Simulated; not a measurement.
**Charge state 0 of V_F-H in LiF (Fm-3m)**

Aim: the structure, spin and electronic states of V_F-H in LiF (Fm-3m) with charge 0. The model is a cell of 54 host atoms with 1 F taken out and 1 H put in.

Main program and level: unnamed code; plane-wave PAW DFT, PBEsol; relaxation and single points of a defect supercell.

## 1. Starting point

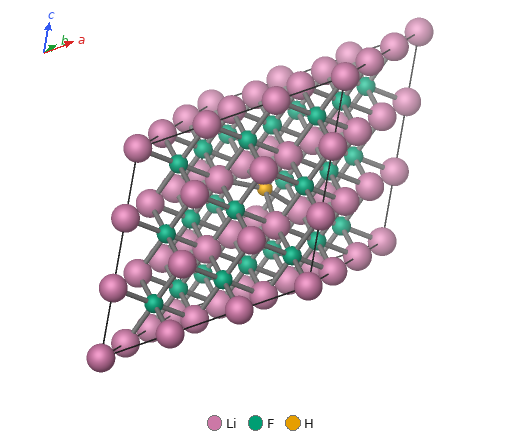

Start, viewed slightly off an axis; lithium pink, fluorine teal, hydrogen orange. Bonds to atoms that aren't drawn are left out. Some periodic images of atoms are drawn too.

The cell holds 54 atoms: 27 Li, 26 F and 1 H. Cell: a = 8.499 Å, b = 8.499 Å, c = 8.499 Å, α = 60.0°, β = 60.0°, γ = 60.0°. It derives from LiF (space group Fm-3m). Nearest the centre at fractional (0.500, 0.500, 0.500): H54 at 0.34 Å, Li28 at 2.00 Å, Li34 at 2.00 Å, Li32 at 2.00 Å, Li44 at 2.00 Å, Li46 at 2.00 Å, Li50 at 2.00 Å, F12 at 2.83 Å.

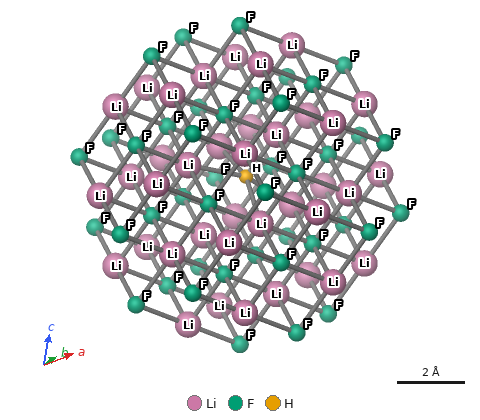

The atoms within 5 Å of the centre.

Coordinates:

```xyz
54
Lattice="0.0000 6.0099 6.0099 6.0099 0.0000 6.0099 6.0099 6.0099 0.0000" Properties=species:S:1:pos:R:3 pbc="T T T"
Li    0.0000    0.0000    0.0000
F     2.0033    2.0033    2.0033
Li    2.0033    2.0033    0.0000
F     4.0066    4.0066    2.0033
Li    4.0066    4.0066    0.0000
F     6.0099    6.0099    2.0033
Li    2.0033    0.0000    2.0033
F     4.0066    2.0033    4.0066
Li    4.0066    2.0033    2.0033
F     6.0099    4.0066    4.0066
Li    6.0099    4.0066    2.0033
F     8.0132    6.0099    4.0066
Li    4.0066    0.0000    4.0066
F     6.0099    2.0033    6.0099
Li    6.0099    2.0033    4.0066
F     8.0132    4.0066    6.0099
Li    8.0132    4.0066    4.0066
F    10.0165    6.0099    6.0099
Li    0.0000    2.0033    2.0033
F     2.0033    4.0066    4.0066
Li    2.0033    4.0066    2.0033
F     4.0066    6.0099    4.0066
Li    4.0066    6.0099    2.0033
F     6.0099    8.0132    4.0066
Li    2.0033    2.0033    4.0066
F     4.0066    4.0066    6.0099
Li    4.0066    4.0066    4.0066
Li    6.0099    6.0099    4.0066
F     8.0132    8.0132    6.0099
Li    4.0066    2.0033    6.0099
F     6.0099    4.0066    8.0132
Li    6.0099    4.0066    6.0099
F     8.0132    6.0099    8.0132
Li    8.0132    6.0099    6.0099
F    10.0165    8.0132    8.0132
Li    0.0000    4.0066    4.0066
F     2.0033    6.0099    6.0099
Li    2.0033    6.0099    4.0066
F     4.0066    8.0132    6.0099
Li    4.0066    8.0132    4.0066
F     6.0099   10.0165    6.0099
Li    2.0033    4.0066    6.0099
F     4.0066    6.0099    8.0132
Li    4.0066    6.0099    6.0099
F     6.0099    8.0132    8.0132
Li    6.0099    8.0132    6.0099
F     8.0132   10.0165    8.0132
Li    4.0066    4.0066    8.0132
F     6.0099    6.0099   10.0165
Li    6.0099    6.0099    8.0132
F     8.0132    8.0132   10.0165
Li    8.0132    8.0132    8.0132
F    10.0165   10.0165   10.0165
H     6.0099    6.3452    6.0099
```

Screening for the image-charge correction: ε∞ = 2.09, ε0 = 9.46, from a response run on this crystal (DFPT, PBEsol) at that run's own cell.

The cell's shortest repeat is 8.5 Å.

## 2. Relaxation, PBEsol

Each atom starts 0.05 Å or so off its site in a random direction: a symmetric start keeps its symmetry, and would miss off-centre moves and Jahn–Teller distortions. Forces are taken at one point at (¼, ¼, ¼).

q0.relax/input.yaml reads:

```yaml
crystal:
  lattice:
    - [0.0, 2.00329385, 2.00329385]
    - [2.00329385, 0.0, 2.00329385]
    - [2.00329385, 2.00329385, 0.0]
  atoms:
    - { symbol: Li, position: [0.0, 0.0, 0.0] }
    - { symbol: F, position: [0.5, 0.5, 0.5] }
  supercell: [3, 3, 3]
  defects:
    - { vacancy: 27 }
    - { interstitial: { symbol: H, position: [0.527894, 0.472106, 0.527894] } }
basis:
  ecutwfc: 420
  xc_grid: 2
hamiltonian:
  xc: pbesol
  pseudopotentials: { kind: paw, paw: { folder: soft_1 }, xc_functional: pbe }
kpoints:
  mp_grid: { grid: [1, 1, 1], shift: [0.25, 0.25, 0.25] }
scf:
  occupations: { method: fixed }
  max_iter: 100
output:
  forces: true
  charged_corrections:
    epsilon: 2.09
    static_epsilon: 9.46
    defect_position: [0.5, 0.5, 0.5]
relax:
  f_tol: 0.02
  max_steps: 80
  random_displacement: { amplitude: 0.05, seed: 1296 }
checkpoint:
  write: "../q0.relax.run"
  compress: false
  write_wavefunctions: true
  write_every: 100000
```

Run with:

```
$ dft run input.yaml --threads 4 --pin off --max-ram 7536MiB --backend cpu --events-out ev --progress --plain --runs-dir out
```

Numbers of over 12 decimals in the logs are rounded to 6 here.

The log of the run:

```text
[... repeated set-up lines and file paths are left out, and long positions are rounded to six places ...]
Engine: dft, aarch64-unknown-linux-gnu
Pseudopotentials: kind: paw
Pseudopotential: Li, paw, valence charge 3, recommended cutoff 420 eV (normal), soft_1/Li.paw
Pseudopotential: F, paw, valence charge 7, recommended cutoff 420 eV (normal), soft_1/F.paw
Pseudopotential: H, paw, valence charge 1, recommended cutoff 420 eV (normal), soft_1/H.paw
Functional definition: PBEsol
  exchange = pbesol_x
  correlation = pbesol_c
Crystal: 54 atoms, lattice volume = 434.138 Å³
Basis set: ecut = 420 eV, 8441 PW (Γ), exchange–correlation on 120×120×120 points (8 copies of the dense FFT grid, shifted against one another)
Bands: 186, of which v1, the nominal top of the filled ones, is band 132 counted from 1 (131 counted from 0)
Symmetry: 1 space group operations
k-points: 1
Non-local potential: Li, projectors of the file, l = 0: 3, l = 1: 2, l = 2: 1
Non-local potential: F, projectors of the file, l = 0: 2, l = 1: 2, l = 2: 1
Non-local potential: H, projectors of the file, l = 0: 2, l = 1: 1
PAW form: soft (Blöchl's): semilocal exchange-correlation on the pseudo side does not see the compensation charge
PAW frozen core: F, regenerated for the run's functional, and the local potential with it (the file was generated under x = pbe(κ = 0.804, μ = 0.219515), c = pbe(β = 0.066725))
PAW one-centre angular grid: Li, 110 points (default); XC on 64 Gauss nodes
PAW one-centre angular grid: F, 110 points (default); XC on 64 Gauss nodes
PAW one-centre angular grid: H, 110 points (default); XC on 64 Gauss nodes
Initial density: superposition of atomic densities (chi_scale 0.1, normalization cell, long waves kept (reshape's long-wave potential 0.37 eV rms))
Initial wavefunctions: pseudopotential atomic-orbital guess
Functional: x = pbesol(κ = 0.804, μ = 0.123457), c = pbesol(β = 0.046)
SCF iter   1: F=—  HF=-26389.204789 eV  |F-HF|=—  |Δ(HF+E_count)|=         —  Δρ=6.91e-2  dr2=1.46e1  ethr=3.10e-3  ⟨swp⟩=4.0  Hψ=615  notcnv=0  defer=50
preconditioner: auto → Resta (q_TF=auto, 2.511 Å⁻¹)  ε∞=2.8  [insulator: Δε(μ)=7.467 eV  Ē_g=19.322 eV  n_scr=112 (ndim 8)  ℏωp=25.8 eV  f_vac=0.000  ε∞_Penn≈2.8]
SCF iter   2: F=—  HF=-26388.947329 eV  |F-HF|=—  |Δ(HF+E_count)|=   2.57e-1  Δρ=3.54e-2  dr2=3.65e0  ethr=3.10e-3  ⟨swp⟩=2.0  Hψ=250  notcnv=0  defer=50
SCF iter   3: F=—  HF=-26389.345111 eV  |F-HF|=—  |Δ(HF+E_count)|=   3.98e-1  Δρ=1.39e-2  dr2=6.26e-1  ethr=1.38e-3  ⟨swp⟩=3.0  Hψ=303  notcnv=0  defer=50
SCF iter   4: F=—  HF=-26389.308843 eV  |F-HF|=—  |Δ(HF+E_count)|=   3.63e-2  Δρ=2.68e-3  dr2=1.95e-2  ethr=2.37e-4  ⟨swp⟩=2.0  Hψ=248  notcnv=0  defer=50
SCF iter   5: F=—  HF=-26389.321600 eV  |F-HF|=—  |Δ(HF+E_count)|=   1.28e-2  Δρ=8.18e-4  dr2=1.69e-3  ethr=7.39e-6  ⟨swp⟩=2.0  Hψ=275  notcnv=0  defer=52
SCF iter   6: F=—  HF=-26389.321654 eV  |F-HF|=—  |Δ(HF+E_count)|=   5.44e-5  Δρ=2.67e-4  dr2=1.98e-4  ethr=6.41e-7  ⟨swp⟩=2.0  Hψ=246  notcnv=0  defer=52
SCF iter   7: F=—  HF=-26389.321658 eV  |F-HF|=—  |Δ(HF+E_count)|=   4.60e-6  Δρ=4.91e-5  dr2=1.12e-5  ethr=7.51e-8  ⟨swp⟩=2.0  Hψ=222  notcnv=0  defer=52
SCF iter   8: F=-26389.321663 eV  HF=-26389.321663 eV  |F-HF|=1.79e-7  |Δ(HF+E_count)|=   4.78e-6  Δρ=1.52e-5  dr2=9.08e-7  ethr=3.79e-9  ⟨swp⟩=3.0  Hψ=447  notcnv=0
SCF 1 converged in 8 iterations: F = -26389.321663 eV  dr2 = 9.08e-7
  greatest PAW one-centre occupation: 1.000 electrons in one spin orbital (limit 2), on the Li atom at site 24 (counted from 0), in its partial waves of l = 0
relax step   1: F+E_penalty+E_count = -26389.32166309 eV  Δ(F+E_penalty+E_count) = +0.000e0 eV  max|allowed force component| = 1.043e0 eV/Å  Δτ_max = 0.0000 Å  (8 SCF iters, dr2 threshold 1.00e-5 eV, accepted)
[... the SCF cycles and remarks between the steps are left out from here to the last step ...]
relax step   2: F+E_penalty+E_count = -26389.59043213 eV  Δ(F+E_penalty+E_count) = -2.688e-1 eV  max|allowed force component| = 2.801e-1 eV/Å  Δτ_max = 0.1969 Å  (5 SCF iters, dr2 threshold 6.80e-5 eV, accepted)
relax step   3: F+E_penalty+E_count = -26389.75314864 eV  Δ(F+E_penalty+E_count) = -1.627e-1 eV  max|allowed force component| = 2.732e-2 eV/Å  Δτ_max = 0.1092 Å  (6 SCF iters, dr2 threshold 4.90e-6 eV, accepted)
SCF iter   1: F=—  HF=-26389.753596 eV  |F-HF|=—  |Δ(HF+E_count)|=         —  Δρ=6.51e-4  dr2=7.56e-4  ethr=3.95e-6  ⟨swp⟩=5.0  Hψ=344  notcnv=0  defer=52
SCF iter   2: F=—  HF=-26389.753852 eV  |F-HF|=—  |Δ(HF+E_count)|=   2.56e-4  Δρ=3.44e-4  dr2=2.35e-4  ethr=2.86e-7  ⟨swp⟩=1.0  Hψ=194  notcnv=0  defer=52
SCF iter   3: F=—  HF=-26389.753973 eV  |F-HF|=—  |Δ(HF+E_count)|=   1.21e-4  Δρ=6.55e-5  dr2=1.14e-5  ethr=8.91e-8  ⟨swp⟩=2.0  Hψ=220  notcnv=0  defer=45
SCF iter   4: F=—  HF=-26389.754069 eV  |F-HF|=—  |Δ(HF+E_count)|=   9.58e-5  Δρ=1.87e-5  dr2=7.99e-7  ethr=4.31e-9  ⟨swp⟩=2.0  Hψ=245  notcnv=0  defer=45
SCF iter   5: F=-26389.754070 eV  HF=-26389.754070 eV  |F-HF|=6.47e-9  |Δ(HF+E_count)|=   4.99e-7  Δρ=4.57e-6  dr2=5.61e-8  ethr=3.79e-11  ⟨swp⟩=3.0  Hψ=454  notcnv=0
SCF 4 converged in 5 iterations: F = -26389.754070 eV  dr2 = 5.61e-8
relax step   4: F+E_penalty+E_count = -26389.75406971 eV  Δ(F+E_penalty+E_count) = -9.211e-4 eV  max|allowed force component| = 2.011e-3 eV/Å  Δτ_max = 0.0059 Å  (5 SCF iters, accepted)
NSCF: frozen V_eff on 1 k-points
the band table was solved once a step of the walk had ended and its energy, with any forces and stress, was formed, with the checks that follow a solve (899 applications of the Hamiltonian). They found nothing against the state; [...]
SCF converged after 5 iterations
Free energy (F): -26389.754070 eV
Harris-Foulkes:  -26389.754070 eV  (|F-HF|=6.47e-9)
Internal energy: -26389.754070 eV  (E = F + TS)
E sigma→0 (E₀):  -26389.754070 eV
Fermi energy:    2.996378 eV
--- Per-component energies (eV) ---
  E_band       = -3136.784960
  E_kinetic    = 5637.990006
  E_local      = -17340.939628  (includes V_loc(G=0)·N_el)
  E_nonlocal   = 1753.183596
  E_hartree    = 6030.600009
  E_xc         = -2250.070133
  E_vxc        = -2906.963230  (∫ρ·V_xc dr)
  E_paw        = -5766.979836  (= ΣΔE_a)
  E_vpaw       = -2341.260367  (= ΣTr[D̂ρ^β])
  E_aug_tail   = 0.024954  (compensation charges beyond the density's cutoff)
  E_ewald      = -14454.666547
  E_core_change = 1.103509  (= ΣΔE_core)
  E_smearing   = -0.000000  (= −TS)
  E_closure    = -0.000000  (closes the sum)
  Σ components = -26389.754070   (vs F -26389.754070, Δ=0.00e0)
--- Forces (eV/Å), atoms counted from 1 ---
  atom   1  Li    -0.00042383     0.00035053    -0.00018152
  atom   2  F      0.00023094     0.00010941     0.00014756
  [... 7 atoms left out ...]
  atom  10  F     -0.00055848     0.00072629     0.00032378
  [... 13 atoms left out ...]
  atom  24  F     -0.00033070     0.00055175    -0.00077718
  [... 3 atoms left out ...]
  atom  28  Li    -0.00079181     0.00168098     0.00137964
  [... 2 atoms left out ...]
  atom  31  F     -0.00011795    -0.00058545     0.00027210
  atom  32  Li    -0.00044498     0.00066589     0.00162013
  [... 1 atom left out ...]
  atom  34  Li    -0.00030752     0.00013201     0.00089269
  [... 9 atoms left out ...]
  atom  44  Li     0.00127808    -0.00048567    -0.00109007
  [... 1 atom left out ...]
  atom  46  Li     0.00047723    -0.00201167    -0.00142000
  [... 3 atoms left out ...]
  atom  50  Li     0.00093172    -0.00154241    -0.00119874
  [... 3 atoms left out ...]
  atom  54  H      0.00018131    -0.00039166     0.00009612
  max |Σ_I F_I| component: 4.51e-5 eV/Å
--- Band table (eV) ---
  k-point 0: bands = ["-39.3270", "-39.2983", "-39.2869", "-39.2868", [... 178 left out ...] "18.2767", "18.2768", "18.6556", "19.0225"]
--- Relaxed structure (4 steps of the walk, 4 accepted, 0 SCFs on fresh bases) ---
  F+E_penalty+E_count = -26389.75406971 eV   max|allowed force component| = 2.011e-3 eV/Å
  atoms:
    - { symbol: Li, position: [0.000376, -0.000920, 0.000999] }
    - { symbol: F, position: [0.167002, 0.165671, 0.167621] }
    [... 7 atoms left out ...]
    - { symbol: F, position: [0.166908, 0.499022, 0.500956] }
    [... 13 atoms left out ...]
    - { symbol: F, position: [0.500374, 0.165636, 0.834437] }
    [... 3 atoms left out ...]
    - { symbol: Li, position: [0.332791, 0.331552, 0.668335] }
    [... 2 atoms left out ...]
    - { symbol: F, position: [0.500384, 0.832486, 0.167581] }
    - { symbol: Li, position: [0.332817, 0.666367, 0.333524] }
    [... 1 atom left out ...]
    - { symbol: Li, position: [0.333047, 0.666542, 0.668533] }
    [... 9 atoms left out ...]
    - { symbol: Li, position: [0.667758, 0.331530, 0.333457] }
    [... 1 atom left out ...]
    - { symbol: Li, position: [0.667979, 0.331701, 0.668527] }
    [... 3 atoms left out ...]
    - { symbol: Li, position: [0.667969, 0.666550, 0.333673] }
    [... 3 atoms left out ...]
    - { symbol: H, position: [0.500399, 0.499032, 0.501008] }
```

It took 15 s on 4 threads of Arm Neoverse V1, shared host; peak memory 0.78 GiB; 52 s of CPU time.

Relaxation path:

| step | energy less that of the first step (eV) | largest force component (eV/Å) |
| --- | --- | --- |
| 1 | 0.0000 | 1.0430 |
| 2 | -0.2688 | 0.2801 |
| 3 | -0.4315 | 0.0273 |
| 4 | -0.4324 | 0.0020 |

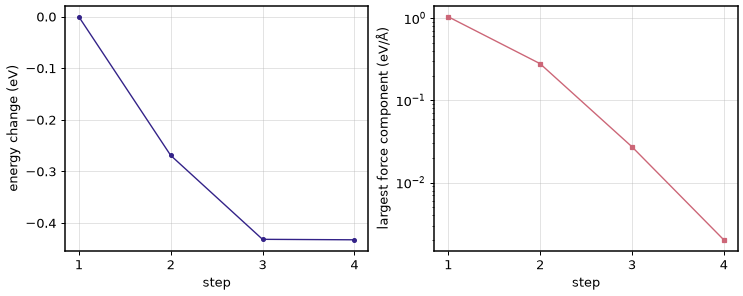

Energy and largest force along the relaxation.

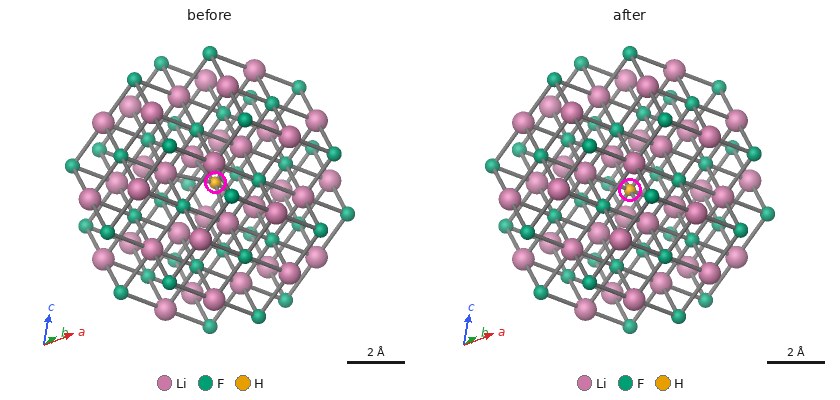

Before and after: the atoms that start within 5 Å of the centre. H54, which moves most, is ringed if it is among them.

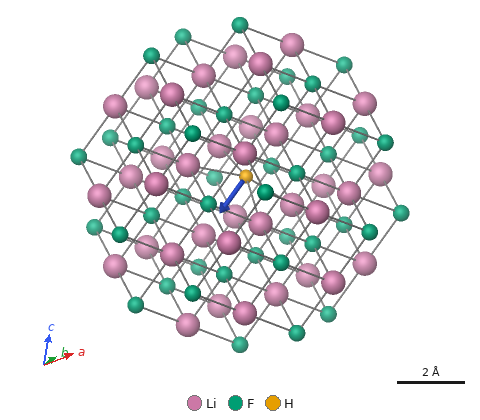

Displacements in the relaxation from the typed sites near the centre, exaggerated, the mean shift taken out; the longest in the cell stands for 0.33 Å.

The atoms that moved most (Å, from the sites as typed, ahead of the random displacement, the mean shift of all atoms taken out):

| atom | dx | dy | dz | length |
| --- | --- | --- | --- | --- |
| H54 | 0.000 | -0.329 | 0.000 | 0.329 |
| Li46 | 0.001 | 0.017 | 0.001 | 0.017 |
| Li50 | 0.001 | 0.008 | 0.011 | 0.013 |
| Li34 | 0.010 | 0.007 | 0.001 | 0.013 |
| Li44 | -0.010 | 0.005 | -0.001 | 0.012 |
| Li28 | -0.001 | 0.005 | -0.011 | 0.012 |
| Li17 | -0.001 | 0.008 | 0.001 | 0.008 |
| Li48 | 0.002 | 0.008 | -0.001 | 0.008 |

The largest force component ends at 0.0020 eV/Å, within the tolerance of 0.02 eV/Å. The energy fell by 0.43 eV, counted from the randomly displaced start.

The atoms nearest to the centre after the run:

| atom | distance (Å) |
| --- | --- |
| H54 | 0.009 |
| Li32 | 2.005 |
| Li50 | 2.010 |
| Li44 | 2.013 |
| Li34 | 2.014 |
| Li28 | 2.017 |
| Li46 | 2.022 |
| F31 | 2.826 |
| F26 | 2.829 |
| F16 | 2.829 |
| F10 | 2.831 |
| F43 | 2.831 |
| F33 | 2.832 |
| F22 | 2.837 |
| F12 | 2.837 |
| F45 | 2.838 |

Neighbours of the added atoms: H54: Li34 2.01, Li44 2.01, Li32 2.01 Å.

(Continued in part 2 of 2.)

[Logs are printed without paths, hosts, clocks, repeated set-up lines and the standing remarks that a program may print on its own settings, such as how far it seeks lower states.]

[Hosts, paths, dates, database ids (printed as entryN), source tags and the programs' standing remarks are cut or masked in the printed files.]

[A defect's name tells the site on which it was built; relaxed atoms can leave that site.]

[For some hosts the program warned that the k-mesh of the response run may be too coarse for force constants and the static dielectric constant; such warnings are not shown here.]
